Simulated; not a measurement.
# CdBr₂: band edges and thermopower

CdBr₂ (space group R3̄m, No. 166), with a = 3.913 Å and c = 18.347 Å. The bands were computed in the unnamed code with LDA on 18 × 18 × 18 k-points. The Boltzmann equation is solved for rigid bands with a constant relaxation time τ.

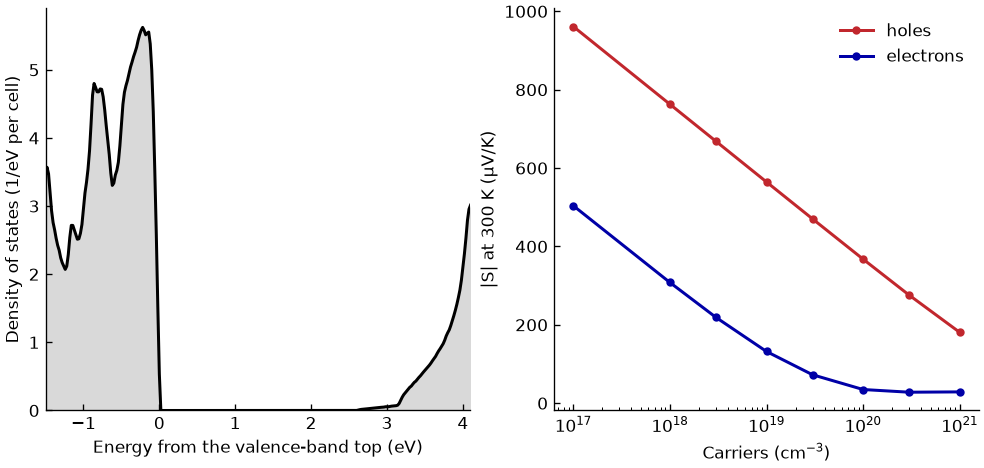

The computed gap is 2.60 eV; gaps from LDA are as a rule too small. Within 0.3 eV of the edges of the gap the cell has 1.4 states below and 0.0079 above, both spins counted. Where an edge holds more states, the same number of carriers leaves the Fermi level further out of the band, so |S| is larger for holes: 368 against 35 µV/K for electrons at 10²⁰ cm⁻³. The bands have no spin–orbit coupling, which in a crystal with Cd shifts and splits the band edges somewhat.

Wall times in the study that this comes from, which may hold more runs than are used here (unnamed code, LDA, CdBr2, 3 atoms, cutoff 420 eV), all on 4 threads of Arm Neoverse V1, shared host:

| run | k-mesh | dense mesh | runs | wall time |
| --- | --- | --- | --- | --- |
| SCF | 6×6×6 | – | 1 | 1 s |
| cell relaxation | 9×9×9 | – | 2 | 11 to 14 s each |
| SCF, dense-mesh levels and bands, from a saved state | 9×9×9 | 18×18×18 | 1 | 12 s |
| SCF and states at listed k-points, from a saved state | 9×9×9 | – | 3 | 2.6 to 5.6 s each |

Each time is that of one step. Some steps read the files of earlier runs, which need not all be listed here.
